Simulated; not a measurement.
**Ti_Al in AlN (F-43m), charge +1**

Aim: the structure, spin and electronic states of Ti_Al in AlN (F-43m) with charge +1. The model is a cell of 54 host atoms with 1 Al taken out and 1 Ti put in.

Program: an electronic-structure code. Level of theory: plane-wave PAW DFT, r2SCAN; relaxation and single points of a defect supercell at fixed charge in a uniform background. Results are calculated unless marked as measured.

## (1) Set-up

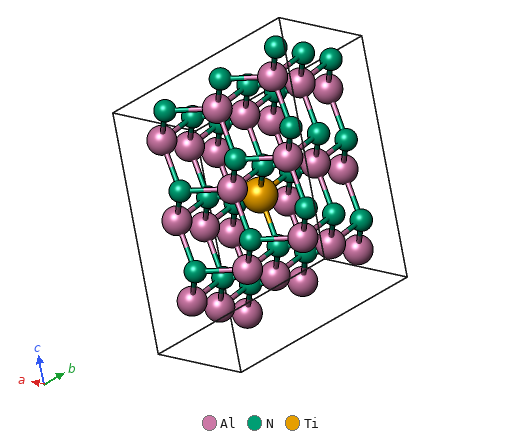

The starting structure, seen slightly off an axis (aluminium pink, nitrogen teal, titanium orange).

The cell holds 54 atoms: 26 Al, 27 N and 1 Ti. Cell: a = 9.269 Å, b = 9.269 Å, c = 9.269 Å, α = 60.0°, β = 60.0°, γ = 60.0°. It derives from AlN (space group F-43m). Nearest the centre at fractional (0.333, 0.667, 0.667): Ti35 at 0.00 Å, N34 at 1.89 Å, N30 at 1.89 Å, N18 at 1.89 Å, N36 at 1.89 Å, Al23 at 3.09 Å, Al31 at 3.09 Å, Al5 at 3.09 Å. The cell carries charge +1.

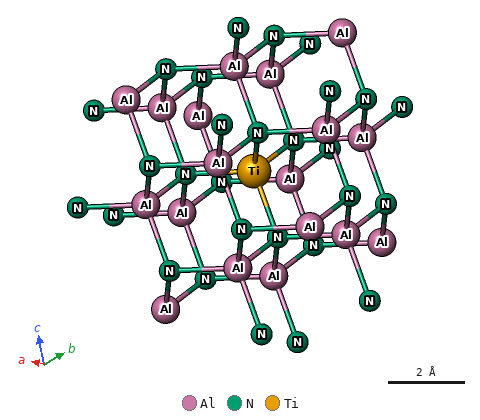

The atoms within 5 Å of the centre.

Structure file:

```xyz
54
Lattice="0.0000 6.5542 6.5542 6.5542 0.0000 6.5542 6.5542 6.5542 0.0000" Properties=species:S:1:pos:R:3 pbc="T T T"
Al    0.0000    0.0000    0.0000
N     1.0924    1.0924    1.0924
Al    2.1847    2.1847    0.0000
N     3.2771    3.2771    1.0924
Al    4.3695    4.3695    0.0000
N     5.4618    5.4618    1.0924
Al    2.1847    0.0000    2.1847
N     3.2771    1.0924    3.2771
Al    4.3695    2.1847    2.1847
N     5.4618    3.2771    3.2771
Al    6.5542    4.3695    2.1847
N     7.6466    5.4618    3.2771
Al    4.3695    0.0000    4.3695
N     5.4618    1.0924    5.4618
Al    6.5542    2.1847    4.3695
N     7.6466    3.2771    5.4618
Al    8.7389    4.3695    4.3695
N     9.8313    5.4618    5.4618
Al    0.0000    2.1847    2.1847
N     1.0924    3.2771    3.2771
Al    2.1847    4.3695    2.1847
N     3.2771    5.4618    3.2771
Al    4.3695    6.5542    2.1847
N     5.4618    7.6466    3.2771
Al    2.1847    2.1847    4.3695
N     3.2771    3.2771    5.4618
Al    4.3695    4.3695    4.3695
N     5.4618    5.4618    5.4618
Al    6.5542    6.5542    4.3695
N     7.6466    7.6466    5.4618
Al    4.3695    2.1847    6.5542
N     5.4618    3.2771    7.6466
Al    6.5542    4.3695    6.5542
N     7.6466    5.4618    7.6466
Ti    8.7389    6.5542    6.5542
N     9.8313    7.6466    7.6466
Al    0.0000    4.3695    4.3695
N     1.0924    5.4618    5.4618
Al    2.1847    6.5542    4.3695
N     3.2771    7.6466    5.4618
Al    4.3695    8.7389    4.3695
N     5.4618    9.8313    5.4618
Al    2.1847    4.3695    6.5542
N     3.2771    5.4618    7.6466
Al    4.3695    6.5542    6.5542
N     5.4618    7.6466    7.6466
Al    6.5542    8.7389    6.5542
N     7.6466    9.8313    7.6466
Al    4.3695    4.3695    8.7389
N     5.4618    5.4618    9.8313
Al    6.5542    6.5542    8.7389
N     7.6466    7.6466    9.8313
Al    8.7389    8.7389    8.7389
N     9.8313    9.8313    9.8313
```

Known beforehand: the electronic dielectric constant, 4.64, and the static one, 8.51, computed on the host (DFPT, PBEsol, on the r2SCAN cell), and a cell off the functional's own equilibrium shifts the ionic part.

The cell's shortest repeat is 9.3 Å.

## (2) Relaxation, r2SCAN

Each atom starts 0.05 Å or so off its site in a random direction: a symmetric start keeps its symmetry, and would miss off-centre moves and Jahn–Teller distortions. Forces are taken at one point at (¼, ¼, ¼). The cell holds 1 electron fewer than the neutral one, with a uniform background that keeps it neutral on the whole.

Contents of qp1.relax/input.yaml:

```yaml
crystal:
  lattice:
    - [0.0, 6.55418986, 6.55418986]
    - [6.55418986, 0.0, 6.55418986]
    - [6.55418986, 6.55418986, 0.0]
  atoms:
    - { symbol: Al, position: [0.0, 0.0, 0.0] }
    - { symbol: "N", position: [0.08333333, 0.08333333, 0.08333333] }
    - { symbol: Al, position: [0.0, 0.0, 0.33333333] }
    - { symbol: "N", position: [0.08333333, 0.08333333, 0.41666667] }
    - { symbol: Al, position: [0.0, 0.0, 0.66666667] }
    - { symbol: "N", position: [0.08333333, 0.08333333, 0.75] }
    - { symbol: Al, position: [0.0, 0.33333333, 0.0] }
    - { symbol: "N", position: [0.08333333, 0.41666667, 0.08333333] }
    - { symbol: Al, position: [0.0, 0.33333333, 0.33333333] }
    - { symbol: "N", position: [0.08333333, 0.41666667, 0.41666667] }
    - { symbol: Al, position: [0.0, 0.33333333, 0.66666667] }
    - { symbol: "N", position: [0.08333333, 0.41666667, 0.75] }
    - { symbol: Al, position: [0.0, 0.66666667, 0.0] }
    - { symbol: "N", position: [0.08333333, 0.75, 0.08333333] }
    - { symbol: Al, position: [0.0, 0.66666667, 0.33333333] }
    - { symbol: "N", position: [0.08333333, 0.75, 0.41666667] }
    - { symbol: Al, position: [0.0, 0.66666667, 0.66666667] }
    - { symbol: "N", position: [0.08333333, 0.75, 0.75] }
    - { symbol: Al, position: [0.33333333, 0.0, 0.0] }
    - { symbol: "N", position: [0.41666667, 0.08333333, 0.08333333] }
    - { symbol: Al, position: [0.33333333, 0.0, 0.33333333] }
    - { symbol: "N", position: [0.41666667, 0.08333333, 0.41666667] }
    - { symbol: Al, position: [0.33333333, 0.0, 0.66666667] }
    - { symbol: "N", position: [0.41666667, 0.08333333, 0.75] }
    - { symbol: Al, position: [0.33333333, 0.33333333, 0.0] }
    - { symbol: "N", position: [0.41666667, 0.41666667, 0.08333333] }
    - { symbol: Al, position: [0.33333333, 0.33333333, 0.33333333] }
    - { symbol: "N", position: [0.41666667, 0.41666667, 0.41666667] }
    - { symbol: Al, position: [0.33333333, 0.33333333, 0.66666667] }
    - { symbol: "N", position: [0.41666667, 0.41666667, 0.75] }
    - { symbol: Al, position: [0.33333333, 0.66666667, 0.0] }
    - { symbol: "N", position: [0.41666667, 0.75, 0.08333333] }
    - { symbol: Al, position: [0.33333333, 0.66666667, 0.33333333] }
    - { symbol: "N", position: [0.41666667, 0.75, 0.41666667] }
    - { symbol: Ti, position: [0.33333333, 0.66666667, 0.66666667] }
    - { symbol: "N", position: [0.41666667, 0.75, 0.75] }
    - { symbol: Al, position: [0.66666667, 0.0, 0.0] }
    - { symbol: "N", position: [0.75, 0.08333333, 0.08333333] }
    - { symbol: Al, position: [0.66666667, 0.0, 0.33333333] }
    - { symbol: "N", position: [0.75, 0.08333333, 0.41666667] }
    - { symbol: Al, position: [0.66666667, 0.0, 0.66666667] }
    - { symbol: "N", position: [0.75, 0.08333333, 0.75] }
    - { symbol: Al, position: [0.66666667, 0.33333333, 0.0] }
    - { symbol: "N", position: [0.75, 0.41666667, 0.08333333] }
    - { symbol: Al, position: [0.66666667, 0.33333333, 0.33333333] }
    - { symbol: "N", position: [0.75, 0.41666667, 0.41666667] }
    - { symbol: Al, position: [0.66666667, 0.33333333, 0.66666667] }
    - { symbol: "N", position: [0.75, 0.41666667, 0.75] }
    - { symbol: Al, position: [0.66666667, 0.66666667, 0.0] }
    - { symbol: "N", position: [0.75, 0.75, 0.08333333] }
    - { symbol: Al, position: [0.66666667, 0.66666667, 0.33333333] }
    - { symbol: "N", position: [0.75, 0.75, 0.41666667] }
    - { symbol: Al, position: [0.66666667, 0.66666667, 0.66666667] }
    - { symbol: "N", position: [0.75, 0.75, 0.75] }
  host:
    repeats: [3, 3, 3]
    atoms:
      - { symbol: Al, position: [0.0, 0.0, 0.0] }
      - { symbol: "N", position: [0.25, 0.25, 0.25] }
total_charge: 1
basis:
  ecutwfc: 500
  xc_grid: 2
hamiltonian:
  xc: r2scan
  pseudopotentials: { kind: paw, paw: { folder: soft_1 } }
kpoints:
  mp_grid: { grid: [1, 1, 1], shift: [0.25, 0.25, 0.25] }
scf:
  occupations: { method: fixed }
  max_iter: 60
output:
  forces: true
  charged_corrections:
    epsilon: 4.64
    static_epsilon: 8.51
    defect_position: [0.333333, 0.666667, 0.666667]
relax:
  f_tol: 0.02
  max_steps: 80
  random_displacement: { amplitude: 0.05, seed: 883 }
checkpoint:
  write: "../qp1.relax.run"
  compress: false
  write_wavefunctions: true
  write_every: 100000
```

On the command line:

```bash
$ dft run input.yaml --threads 4 --pin off --max-ram 7536MiB --backend cpu --events-out ev --progress --plain --runs-dir out
```

Numbers of over 12 decimals in the logs are rounded to 6 here.

The log of the run:

```text
[... repeated set-up lines and file paths are left out, and long positions are rounded to six places ...]
Engine: dft, aarch64-unknown-linux-gnu
Pseudopotentials: kind: paw
Pseudopotential: Al, paw, valence charge 3, recommended cutoff 500 eV (meta_gga), soft_1/Al.paw
Pseudopotential: N, paw, valence charge 5, recommended cutoff 500 eV (meta_gga), soft_1/N.paw
Pseudopotential: Ti, paw, valence charge 12, recommended cutoff 500 eV (meta_gga), soft_1/Ti.paw
Functional definition: r2SCAN
  parameter k0 = 0.174
  parameter k1 = 0.065
  parameter a1 = 4.9479
  exchange = r2scan_x(k0 = k0, k1 = k1, a1 = a1)
  correlation = r2scan_c
Crystal: 54 atoms, lattice volume = 563.102 Å³
Basis set: ecut = 500 eV, 14331 PW (Γ), exchange–correlation on 144×144×144 points (8 copies of the dense FFT grid, shifted against one another)
Bands: 166, of which v1, the nominal top of the filled ones, is band 112 counted from 1 (111 counted from 0)
Symmetry: 1 space group operations
k-points: 1
Non-local potential: Al, projectors of the file, l = 0: 2, l = 1: 2, l = 2: 1
Non-local potential: N, projectors of the file, l = 0: 2, l = 1: 2, l = 2: 1
Non-local potential: Ti, projectors of the file, l = 0: 3, l = 1: 2, l = 2: 3, l = 3: 1
PAW form: soft (Blöchl's): semilocal exchange-correlation on the pseudo side does not see the compensation charge
PAW frozen core: Al, regenerated for the run's functional (the file was generated under x = pbe(κ = 0.804, μ = 0.219515), c = pbe(β = 0.066725))
PAW frozen core: N, regenerated for the run's functional (the file was generated under x = pbe(κ = 0.804, μ = 0.219515), c = pbe(β = 0.066725))
PAW frozen core: Ti, regenerated for the run's functional (the file was generated under x = pbe(κ = 0.804, μ = 0.219515), c = pbe(β = 0.066725))
PAW one-centre angular grid: Al, 302 points (default); XC on 160 Gauss nodes
PAW one-centre angular grid: N, 302 points (default); XC on 160 Gauss nodes
PAW one-centre angular grid: Ti, 590 points (default); XC on 160 Gauss nodes
Initial density: superposition of atomic densities (chi_scale 0.1, normalization cell, long waves kept (reshape's long-wave potential 0.18 eV rms))
Initial wavefunctions: pseudopotential atomic-orbital guess
Functional: x = r2scan, c = r2scan; τ floored in thin density (d = 2e-4 eV/Å³)
SCF iter   1: F=—  HF=-27068.430217 eV  |F-HF|=—  |Δ(HF+E_count)|=         —  Δρ=1.38e-1  dr2=1.35e2  dr2_τ=1.49e1  ethr=3.10e-3  ⟨swp⟩=4.0  Hψ=516  notcnv=0  defer=52
preconditioner: auto → Resta (q_TF=auto, 2.340 Å⁻¹)  ε∞=3.5  [insulator: Δε(μ)=2.716 eV  Ē_g=14.630 eV  n_scr=112 (ndim 8)  ℏωp=23.0 eV  f_vac=0.000  ε∞_Penn≈3.5]
SCF iter   2: F=—  HF=-27034.473284 eV  |F-HF|=—  |Δ(HF+E_count)|=    3.40e1  Δρ=4.83e-2  dr2=1.04e1  dr2_τ=2.76e0  ethr=3.10e-3  ⟨swp⟩=4.0  Hψ=401  notcnv=0  defer=52
SCF iter   3: F=—  HF=-27036.833152 eV  |F-HF|=—  |Δ(HF+E_count)|=    2.36e0  Δρ=2.44e-2  dr2=2.26e0  dr2_τ=1.36e-1  ethr=3.10e-3  ⟨swp⟩=3.0  Hψ=173  notcnv=0  defer=50
SCF iter   4: F=—  HF=-27037.348903 eV  |F-HF|=—  |Δ(HF+E_count)|=   5.16e-1  Δρ=1.36e-2  dr2=1.54e0  dr2_τ=9.00e-2  ethr=1.01e-3  ⟨swp⟩=3.0  Hψ=293  notcnv=0  defer=52
SCF iter   5: F=—  HF=-27037.122693 eV  |F-HF|=—  |Δ(HF+E_count)|=   2.26e-1  Δρ=2.67e-3  dr2=4.85e-2  dr2_τ=6.30e-3  ethr=6.87e-4  ⟨swp⟩=4.0  Hψ=238  notcnv=0  defer=52
SCF iter   6: F=—  HF=-27037.118877 eV  |F-HF|=—  |Δ(HF+E_count)|=   3.82e-3  Δρ=8.21e-4  dr2=3.03e-3  dr2_τ=2.53e-4  ethr=2.16e-5  ⟨swp⟩=3.0  Hψ=178  notcnv=0  defer=52
SCF iter   7: F=—  HF=-27037.119818 eV  |F-HF|=—  |Δ(HF+E_count)|=   9.41e-4  Δρ=2.32e-4  dr2=3.61e-4  dr2_τ=2.49e-5  ethr=1.35e-6  ⟨swp⟩=3.0  Hψ=202  notcnv=0  defer=52
SCF iter   8: F=—  HF=-27037.119829 eV  |F-HF|=—  |Δ(HF+E_count)|=   1.13e-5  Δρ=7.34e-5  dr2=3.31e-5  dr2_τ=4.57e-6  ethr=1.61e-7  ⟨swp⟩=2.0  Hψ=217  notcnv=0  defer=52
SCF iter   9: F=-27037.119824 eV  HF=-27037.119825 eV  |F-HF|=1.18e-6  |Δ(HF+E_count)|=   4.16e-6  Δρ=2.05e-5  dr2=2.43e-6  dr2_τ=2.32e-7  ethr=4.46e-9  ⟨swp⟩=4.0  Hψ=403  notcnv=0
SCF 1 converged in 9 iterations: F = -27037.119824 eV  dr2 = 2.43e-6
  greatest PAW one-centre occupation: 1.000 electrons in one spin orbital (limit 2), on the Ti atom at site 34 (counted from 0), in its partial waves of l = 0
relax step   1: F+E_penalty+E_count = -27037.11982387 eV  Δ(F+E_penalty+E_count) = +0.000e0 eV  max|allowed force component| = 1.932e0 eV/Å  Δτ_max = 0.0000 Å  (9 SCF iters, dr2 threshold 1.00e-5 eV, accepted)
[... the SCF cycles and remarks between the steps are left out from here to the last step ...]
relax step   2: F+E_penalty+E_count = -27038.30022146 eV  Δ(F+E_penalty+E_count) = -1.180e0 eV  max|allowed force component| = 8.405e-1 eV/Å  Δτ_max = 0.0660 Å  (6 SCF iters, dr2 threshold 1.00e-4 eV, accepted)
relax step   3: F+E_penalty+E_count = -27038.68346105 eV  Δ(F+E_penalty+E_count) = -3.832e-1 eV  max|allowed force component| = 7.986e-2 eV/Å  Δτ_max = 0.0381 Å  (6 SCF iters, dr2 threshold 4.42e-5 eV, accepted)
relax step   4: F+E_penalty+E_count = -27038.68068765 eV  Δ(F+E_penalty+E_count) = +2.773e-3 eV  max|allowed force component| = 1.231e-1 eV/Å  Δτ_max = 0.0224 Å  (7 SCF iters, rejected (line search))
SCF iter   1: F=—  HF=-27038.682111 eV  |F-HF|=—  |Δ(HF+E_count)|=         —  Δρ=8.27e-4  dr2=3.09e-3  dr2_τ=1.75e-2  ethr=1.12e-5  ⟨swp⟩=5.0  Hψ=333  notcnv=0  defer=52
SCF iter   2: F=—  HF=-27038.685713 eV  |F-HF|=—  |Δ(HF+E_count)|=   3.60e-3  Δρ=4.81e-4  dr2=9.09e-4  dr2_τ=6.93e-5  ethr=1.38e-6  ⟨swp⟩=2.0  Hψ=288  notcnv=0  defer=52
SCF iter   3: F=—  HF=-27038.685706 eV  |F-HF|=—  |Δ(HF+E_count)|=   6.76e-6  Δρ=2.79e-4  dr2=5.61e-4  dr2_τ=4.51e-5  ethr=4.06e-7  ⟨swp⟩=2.0  Hψ=231  notcnv=0  defer=52
SCF iter   4: F=—  HF=-27038.685646 eV  |F-HF|=—  |Δ(HF+E_count)|=   6.00e-5  Δρ=6.01e-5  dr2=1.84e-5  dr2_τ=3.25e-6  ethr=2.51e-7  ⟨swp⟩=2.0  Hψ=231  notcnv=0  defer=52
SCF iter   5: F=—  HF=-27038.685399 eV  |F-HF|=—  |Δ(HF+E_count)|=   2.48e-4  Δρ=2.28e-5  dr2=1.93e-6  dr2_τ=1.74e-7  ethr=8.21e-9  ⟨swp⟩=2.0  Hψ=209  notcnv=0  defer=49
SCF iter   6: F=—  HF=-27038.685400 eV  |F-HF|=—  |Δ(HF+E_count)|=   9.84e-7  Δρ=4.83e-6  dr2=1.37e-7  dr2_τ=1.73e-8  ethr=8.63e-10  ⟨swp⟩=2.0  Hψ=213  notcnv=0  defer=49
SCF iter   7: F=-27038.685400 eV  HF=-27038.685400 eV  |F-HF|=1.36e-9  |Δ(HF+E_count)|=   1.86e-8  Δρ=1.71e-6  dr2=1.17e-8  dr2_τ=1.63e-9  ethr=4.46e-11  ⟨swp⟩=3.0  Hψ=394  notcnv=0
SCF 5 converged in 7 iterations: F = -27038.685400 eV  dr2 = 1.17e-8
relax step   5: F+E_penalty+E_count = -27038.68539963 eV  Δ(F+E_penalty+E_count) = -1.939e-3 eV  max|allowed force component| = 1.266e-2 eV/Å  Δτ_max = 0.0085 Å  (7 SCF iters, accepted)
NSCF: frozen V_eff on 1 k-points
the band table was solved once a step of the walk had ended and its energy, with any forces and stress, was formed, with the checks that follow a solve (959 applications of the Hamiltonian). They found nothing against the state; [...]
iter 1 solved again at ethr=5.21e-12 eV; its pass at ethr=3.10e-3 eV (dr2=1.17e-8 eV) is discarded
SCF iter   1: F=—  HF=-27038.685400 eV  |F-HF|=—  |Δ(HF+E_count)|=         —  Δρ=1.71e-6  dr2=1.17e-8  dr2_τ=1.63e-9  ethr=5.21e-12  ⟨swp⟩=1.0  Hψ=461  notcnv=0
SCF iter   2: F=-27038.685400 eV  HF=-27038.685400 eV  |F-HF|=1.51e-9  |Δ(HF+E_count)|=   1.56e-9  Δρ=8.13e-7  dr2=2.01e-9  dr2_τ=3.33e-10  ethr=5.20e-12  ⟨swp⟩=3.0  Hψ=352  notcnv=0
SCF 6 converged in 2 iterations: F = -27038.685400 eV  dr2 = 2.01e-9
NSCF: frozen V_eff on 1 k-points
the band table was solved once a step of the walk had ended and its energy, with any forces and stress, was formed, with the checks that follow a solve (635 applications of the Hamiltonian). They found nothing against the state; [...]
SCF converged after 2 iterations
Free energy (F): -27038.685400 eV
Harris-Foulkes:  -27038.685400 eV  (|F-HF|=1.51e-9)
Internal energy: -27038.685400 eV  (E = F + TS)
E sigma→0 (E₀):  -27038.685400 eV
Fermi energy:    6.886180 eV
--- Per-component energies (eV) ---
  E_band       = 102.867514
  E_kinetic    = 4509.370861
  E_local      = -7189.427825  (includes V_loc(G=0)·N_el)
  E_nonlocal   = 1223.168046
  E_hartree    = 2759.736689
  E_xc         = -2667.371098
  E_vxc        = -3298.389564  (∫ρ·V_xc dr)
  E_paw        = -16909.201480  (= ΣΔE_a)
  E_vpaw       = -839.293729  (= ΣTr[D̂ρ^β])
  E_aug_tail   = -0.000264  (compensation charges beyond the density's cutoff)
  E_vtau       = 177.966398  (kinetic-family band-sum trace: ∫τ·v_τ [+ j·A + Jᵃ·Aᵃ] dr)
  E_ewald      = -8762.345813
  E_core_change = -2.614517  (= ΣΔE_core)
  E_smearing   = -0.000000  (= −TS)
  E_closure    = 0.000000  (closes the sum)
  E_deformation_potential = 17.447953  (in the stress; not in F)
  Σ components = -27038.685400   (vs F -27038.685400, Δ=0.00e0)
--- Forces (eV/Å), atoms counted from 1 ---
  atom   1  Al    -0.00260189     0.00091297     0.00123799
  atom   2  N     -0.00145476     0.00117396     0.00056587
  [... 2 atoms left out ...]
  atom   5  Al     0.00264774     0.00185305     0.00261808
  [... 7 atoms left out ...]
  atom  13  Al     0.00605021     0.00598532    -0.00150825
  [... 4 atoms left out ...]
  atom  18  N     -0.00193948    -0.00169682     0.00259043
  [... 4 atoms left out ...]
  atom  23  Al     0.00057672    -0.00270010    -0.00066477
  [... 6 atoms left out ...]
  atom  30  N      0.00733896    -0.00846549     0.00356966
  atom  31  Al     0.00184353    -0.00135834    -0.00135138
  [... 2 atoms left out ...]
  atom  34  N      0.00293112     0.00265283    -0.00447785
  atom  35  Ti    -0.01257776    -0.00458338    -0.01063727
  atom  36  N      0.00633972     0.00881098     0.00869458
  [... 16 atoms left out ...]
  atom  53  Al     0.00247490    -0.00464861     0.00050600
  [... 1 atom left out ...]
  max |Σ_I F_I| component: 1.45e-2 eV/Å
--- Charged-cell corrections in eV (Makov–Payne, q = +1.000 e, ε = 8.510) ---
  F (periodic)     = -27038.685400  (uncorrected; the corrections below are reported, never added to it)
  E_corr1          = +0.295917  (monopole, q²α_M/2εL)
  F Makov-Payne    = -27038.389483  (F + E_corr1; no measured alignment; for a localised charge, not one spread in a band: unchecked)
  no potential alignment in this run, which stands beside a crystal: run the host's input off dft write-host-input, and read the two finished runs by dft place-levels (neither reads a slab, a wire or a sheet, whose cell leaves a vacuum)
--- Band table (eV) ---
  k-point 0: bands = ["-50.9548", "-26.2740", "-26.2513", "-26.2511", [... 158 left out ...] "18.0549", "18.1444", "18.1446", "18.2337"]
--- Relaxed structure (5 steps of the walk, 4 accepted, 0 SCFs on fresh bases) ---
  F+E_penalty+E_count = -27038.68539963 eV   max|allowed force component| = 1.266e-2 eV/Å
  atoms:
    - { symbol: Al, position: [-0.000894, 0.000988, -0.000132] }
    - { symbol: N, position: [0.083236, 0.084031, 0.082914] }
    [... 2 atoms left out ...]
    - { symbol: Al, position: [-0.002341, 0.005145, 0.664813] }
    [... 7 atoms left out ...]
    - { symbol: Al, position: [-0.002331, 0.665954, 0.003966] }
    [... 4 atoms left out ...]
    - { symbol: N, position: [0.079725, 0.752030, 0.750898] }
    [... 4 atoms left out ...]
    - { symbol: Al, position: [0.331753, 0.004481, 0.664799] }
    [... 6 atoms left out ...]
    - { symbol: N, position: [0.417873, 0.413864, 0.750872] }
    - { symbol: Al, position: [0.331758, 0.665928, 0.003332] }
    [... 2 atoms left out ...]
    - { symbol: N, position: [0.417830, 0.752057, 0.412739] }
    - { symbol: Ti, position: [0.332481, 0.666700, 0.665521] }
    - { symbol: N, position: [0.417037, 0.751256, 0.750108] }
    [... 16 atoms left out ...]
    - { symbol: Al, position: [0.670300, 0.665905, 0.664832] }
    [... 1 atom left out ...]
```

Run time: 53 s. Hardware: 4 threads of Arm Neoverse V1, shared host; peak memory 1.2 GiB.

Step by step:

```
step  energy less that of the first step (eV)  largest force component (eV/Å)
   1                                   0.0000                          1.9320
   2                                  -1.1804                          0.8405
   3                                  -1.5636                          0.0799
   4                                  -1.5609                          0.1231
   5                                  -1.5656                          0.0127
```

Relaxation step 4 was tried and not accepted.

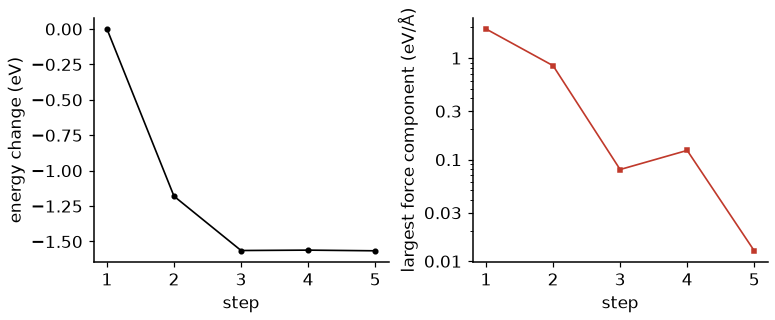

Energy and largest force along the relaxation.

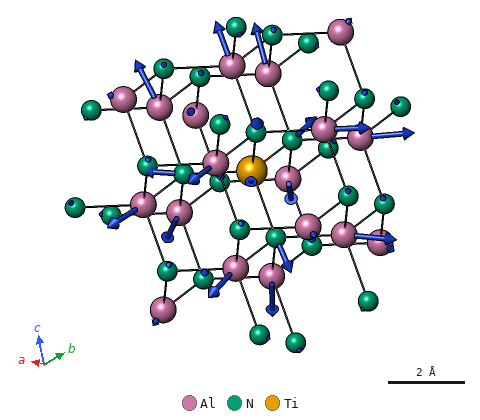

Displacements in the relaxation from the typed sites near the centre, exaggerated, the mean shift taken out; the longest in the cell stands for 0.04 Å.

The atoms that moved most (Å, from the sites as typed, ahead of the random displacement, the mean shift of all atoms taken out):

```
atom      dx      dy      dz  length
Al29  -0.025  -0.016  -0.024   0.038
Al33  -0.024  -0.024  -0.016   0.038
Al17  -0.016  -0.025  -0.024   0.038
Al21   0.016  -0.022   0.021   0.035
 Al5   0.021  -0.022   0.016   0.035
Al13   0.021   0.016  -0.022   0.035
Al51  -0.022   0.016   0.021   0.035
Al47  -0.022   0.021   0.016   0.035
```

The largest force component ends at 0.0127 eV/Å, within the tolerance of 0.02 eV/Å. The energy fell by 1.57 eV, counted from the randomly displaced start.

Neighbours of Ti35 at the end:

```
atom  distance (Å)
 N18         1.913
 N34         1.913
 N30         1.914
 N36         1.920
Al33         3.114
Al17         3.114
Al29         3.114
Al51         3.120
Al13         3.120
 Al5         3.120
Al47         3.120
Al25         3.120
Al21         3.120
Al23         3.124
Al31         3.124
Al53         3.124
```

(Part 1 of 2 ends here.)

[Logs are printed without paths, hosts, clocks, repeated set-up lines and the standing remarks that a program may print on its own settings, such as how far it seeks lower states.]

[Hosts, paths, dates, database ids (printed as entryN), source tags and the programs' standing remarks are cut or masked in the printed files.]

[A defect's name tells the site on which it was built; relaxed atoms can leave that site.]

[For some hosts the program warned that the k-mesh of the response run may be too coarse for force constants and the static dielectric constant; such warnings are not shown here.]
